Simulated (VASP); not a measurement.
# Which magnetic order does DyB2C2 take?

Wanted: the lowest of several collinear orders of DyB2C2. The start is a cell from a database of measured crystal structures.

Calculated with VASP 6.6.1; PBE, DFT+U (Dy f 6 eV), spin-polarised, from parallel moments; plane waves and PAW (Dy, B, C), in the first sound run; inputs show where later runs differ.

**1. Set-up**

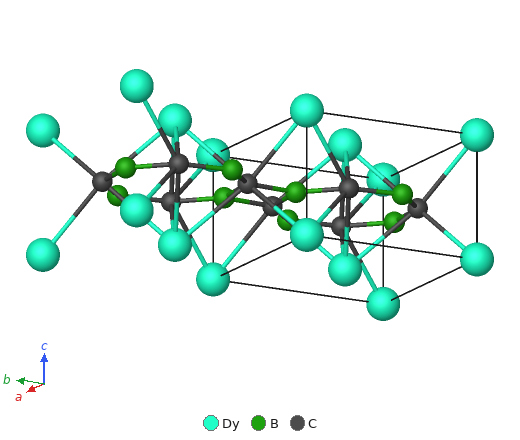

Start, viewed from a free direction; dysprosium teal, boron green, carbon dark grey. 1×2×1 cells are drawn. Some periodic images of atoms are drawn too.

As a file:

```cif
data_structure
_symmetry_space_group_name_H-M 'P4/mbm'
_symmetry_Int_Tables_number 127
_cell_length_a 5.3420
_cell_length_b 5.3420
_cell_length_c 3.5420
_cell_angle_alpha 90.000
_cell_angle_beta 90.000
_cell_angle_gamma 90.000
_cell_volume 101.08
loop_
_atom_site_label
_atom_site_type_symbol
_atom_site_symmetry_multiplicity
_atom_site_Wyckoff_symbol
_atom_site_fract_x
_atom_site_fract_y
_atom_site_fract_z
_atom_site_occupancy
Dy1 Dy 2 a 0.00000 0.00000 0.00000 1
B1 B 4 h 0.36400 0.86400 0.50000 1
C1 C 4 h 0.16300 0.66300 0.50000 1
```

**2. Magnetic order, 10 atoms, start order ferro**

Each run starts from other signs of the moments at the same geometry and cutoff; gentle mixing helps it keep them. Any wave vector in a name is a fraction of the reciprocal vectors of the first cell as typed.

Input file INCAR:

```
SYSTEM = DyB2C2
PREC = Normal
ENCUT = 480
EDIFF = 1E-06
NELM = 150
ISMEAR = -1
SIGMA = 0.15
LREAL = .FALSE.
ALGO = Normal
GGA = PE
NBANDS = 46
ISPIN = 2
MAGMOM = 5 5 0 0 0 0 0 0 0 0
LDAU = .TRUE.
LDAUTYPE = 2
LDAUL = 3 -1 -1
LDAUU = 6 0 0
LDAUJ = 0 0 0
LDAUPRINT = 1
LASPH = .TRUE.
LMAXMIX = 6
AMIX = 0.2
BMIX = 1E-04
AMIX_MAG = 0.8
BMIX_MAG = 1E-04
LORBIT = 11
LWAVE = .FALSE.
LCHARG = .TRUE.
KPAR = 4
```

Input file POSCAR:

```
DyB2C2
1.0
    5.3420000000      0.0000000000      0.0000000000
    0.0000000000      5.3420000000      0.0000000000
    0.0000000000      0.0000000000      3.5420000000
Dy B C
2 4 4
Direct
    0.0000000000      0.0000000000      0.0000000000
    0.5000000000      0.5000000000      0.0000000000
    0.3640000000      0.8640000000      0.5000000000
    0.1360000000      0.3640000000      0.5000000000
    0.6360000000      0.1360000000      0.5000000000
    0.8640000000      0.6360000000      0.5000000000
    0.1630000000      0.6630000000      0.5000000000
    0.3370000000      0.1630000000      0.5000000000
    0.8370000000      0.3370000000      0.5000000000
    0.6630000000      0.8370000000      0.5000000000
```

Input file KPOINTS:

```
Automatic mesh
0
Gamma
6 6 10
0 0 0
```

Potentials, in the order of the species: Dy, B and C (PBE family, release 64).

Command:

```sh
> mpirun -np 4 vasp_std
```

The program printed:

```text
[banner, memory and clock lines left out]
running    4 mpi-ranks, on    1 nodes
 distrk:  each k-point on    1 cores,    4 groups
 distr:  one band on    1 cores,    1 groups

 POSCAR found type information on POSCAR DyB C
 POSCAR found :  3 types and      10 ions
 LDA part: xc-table for (Slater+PW92), standard interpolation
 POSCAR, INCAR and KPOINTS ok, starting setup
 FFT: planning ... GRIDC
 FFT: planning ... GRID_SOFT
 FFT: planning ... GRID
 WAVECAR not read
 entering main loop
       N       E                     dE             d eps       ncg     rms          rms(c)
DAV:   1     0.521859844973E+03    0.52186E+03   -0.23693E+04 17424   0.706E+03
DAV:   2     0.494780016583E+02   -0.47238E+03   -0.42137E+03 17772   0.829E+02
DAV:   3    -0.677483118028E+02   -0.11723E+03   -0.10824E+03 17286   0.250E+02
DAV:   4    -0.821041624103E+02   -0.14356E+02   -0.13847E+02 19818   0.757E+01
DAV:   5    -0.844848012352E+02   -0.23806E+01   -0.23577E+01 21576   0.292E+01    0.573E+01
DAV:   6    -0.946283018942E+02   -0.10144E+02   -0.19041E+02 16178   0.326E+02    0.376E+02
DAV:   7    -0.877126807588E+02    0.69156E+01   -0.17950E+01 19392   0.485E+01    0.288E+02
DAV:   8    -0.863508697614E+02    0.13618E+01   -0.19410E+00 20690   0.118E+01    0.268E+02
DAV:   9    -0.887754263399E+02   -0.24246E+01   -0.75984E-01 21696   0.242E+01    0.277E+02
DAV:  10    -0.870677809557E+02    0.17076E+01   -0.26506E+01 17296   0.101E+02    0.219E+02
DAV:  11    -0.771832393150E+02    0.98845E+01   -0.10249E+01 19452   0.172E+02    0.335E+02
DAV:  12    -0.924070521379E+02   -0.15224E+02   -0.54858E+00 19846   0.316E+01    0.370E+02
DAV:  13    -0.939189467984E+02   -0.15119E+01   -0.92052E-01 21120   0.219E+01    0.360E+02
DAV:  14    -0.881922109567E+02    0.57267E+01   -0.28725E+00 18520   0.717E+01    0.310E+02
DAV:  15    -0.808789556123E+02    0.73133E+01   -0.47131E+00 19636   0.821E+01    0.267E+02
DAV:  16    -0.798926808635E+02    0.98627E+00   -0.14027E+01 21024   0.894E+01    0.181E+02
DAV:  17    -0.805263313364E+02   -0.63365E+00   -0.22568E+00 21396   0.150E+01    0.166E+02
DAV:  18    -0.812188941066E+02   -0.69256E+00   -0.58092E-01 20418   0.263E+01    0.155E+02
DAV:  19    -0.813474942051E+02   -0.12860E+00   -0.20863E-01 21106   0.608E+00    0.137E+02
DAV:  20    -0.814859225731E+02   -0.13843E+00   -0.11328E-01 18180   0.134E+01    0.941E+01
DAV:  21    -0.814930344311E+02   -0.71119E-02   -0.81943E-01 16622   0.598E+01    0.438E+01
DAV:  22    -0.822065434271E+02   -0.71351E+00   -0.66681E-01 20522   0.361E+01    0.593E+01
DAV:  23    -0.823220287891E+02   -0.11549E+00   -0.25642E-01 21024   0.600E+00    0.715E+01
DAV:  24    -0.823196928482E+02    0.23359E-02   -0.52487E-02 20756   0.107E+00    0.694E+01
DAV:  25    -0.822247452948E+02    0.94948E-01   -0.14929E-02 16604   0.617E+00    0.615E+01
DAV:  26    -0.824280869655E+02   -0.20334E+00   -0.43929E-02 16118   0.101E+01    0.691E+01
DAV:  27    -0.821844211419E+02    0.24367E+00   -0.19037E-01 15892   0.243E+01    0.455E+01
DAV:  28    -0.821392474440E+02    0.45174E-01   -0.70336E-02 20082   0.634E+00    0.429E+01
DAV:  29    -0.820405246062E+02    0.98723E-01   -0.55361E-02 20380   0.896E+00    0.418E+01
DAV:  30    -0.820021730854E+02    0.38352E-01   -0.10540E-01 21084   0.140E+01    0.469E+01
[...]
DAV:  56    -0.822175998530E+02   -0.23214E-05   -0.20815E-04 19510   0.434E-01    0.219E+00
DAV:  57    -0.822176099600E+02   -0.10107E-04   -0.34369E-04 16612   0.113E+00    0.199E+00
DAV:  58    -0.822176033162E+02    0.66438E-05   -0.57176E-04 17966   0.104E+00    0.175E+00
DAV:  59    -0.822176469739E+02   -0.43658E-04   -0.29481E-04 21618   0.321E-01    0.213E+00
DAV:  60    -0.822176965239E+02   -0.49550E-04   -0.54091E-05 20808   0.305E-01    0.165E+00
DAV:  61    -0.822176431529E+02    0.53371E-04   -0.18040E-04 18766   0.813E-01    0.112E+00
DAV:  62    -0.822176140101E+02    0.29143E-04   -0.15383E-04 20792   0.488E-01    0.927E-01
DAV:  63    -0.822176325921E+02   -0.18582E-04   -0.89211E-05 20636   0.188E-01    0.771E-01
DAV:  64    -0.822176406006E+02   -0.80085E-05   -0.11437E-05 17586   0.186E-01    0.375E-01
DAV:  65    -0.822176475403E+02   -0.69397E-05   -0.78446E-06 14166   0.158E-01    0.395E-01
DAV:  66    -0.822176493334E+02   -0.17931E-05   -0.11460E-05 15954   0.158E-01    0.349E-01
DAV:  67    -0.822176502667E+02   -0.93334E-06   -0.27054E-06  9484   0.701E-02
   1 F= -.82217650E+02 E0= -.82145759E+02  d E =-.143782E+00  mag=    10.0845
```

It took 3.9 min on 4 MPI ranks of Intel Xeon 6975P-C (Granite Rapids), shared host; peak memory 1.8 GiB; 15 min of CPU time.

The logs omit lines about the potential files and the build; timing stands in the text.

[end of part 1 of 4]

[Lines on the potential files, build, host, timing and source positions are cut from VASP's logs without a mark.]

[Logs are printed without paths, hosts, clocks, repeated set-up lines and the standing remarks that a program may print on its own settings, such as how far it seeks lower states.]

[Hosts, paths, dates, database ids (printed as entryN), source tags and the programs' standing remarks are cut or masked in the printed files.]

[Runs that stopped without an error message from VASP are left out.]

[In band tables of VASP the shares of atoms and orbitals are scaled to a sum of 1 inside the atoms' spheres.]
